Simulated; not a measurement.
# Magnetic order in a calculation of GdOF

GdOF (space group R3̄m, No. 166). Collinear spins, PBEsol+U. Red arrows stand for moments up, blue ones for moments down; the arrows' direction in space is only a way to draw them. Other atoms are drawn small. Thin lines mark a cell that repeats in the calculation.

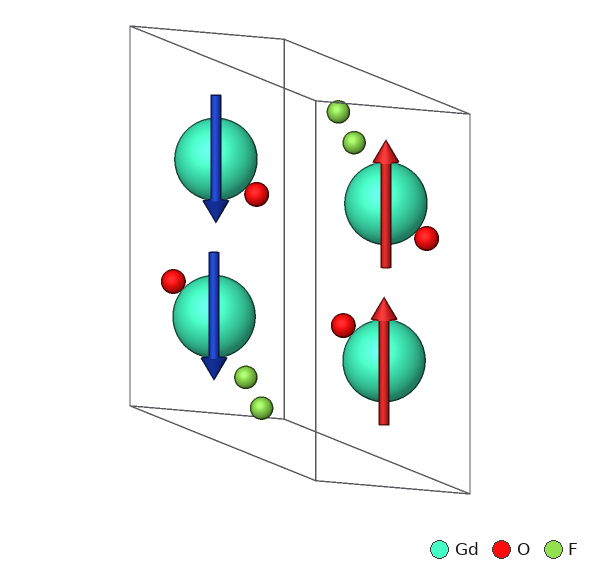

The Gd atoms carry 6.86 μB each, as the program attributes them to the atoms. Counted once each, as many moments point up as down, so the order is antiferromagnetic. Seen from any one Gd atom, of the 3 Gd at 3.64 Å, 1 is parallel and 2 antiparallel; of the 6 Gd at 3.86 Å, 2 are parallel and 4 antiparallel; of the 3 Gd at 4.18 Å, 2 are parallel and 1 antiparallel. One run doesn't tell whether another order has a lower energy.

Run time: 26 s on 4 threads of Intel Xeon Platinum 8488C (Sapphire Rapids), shared host (SCF, PBEsol+U, spin-polarised, GdOF, 12 atoms, k-mesh 8×8×4, cutoff 420 eV).
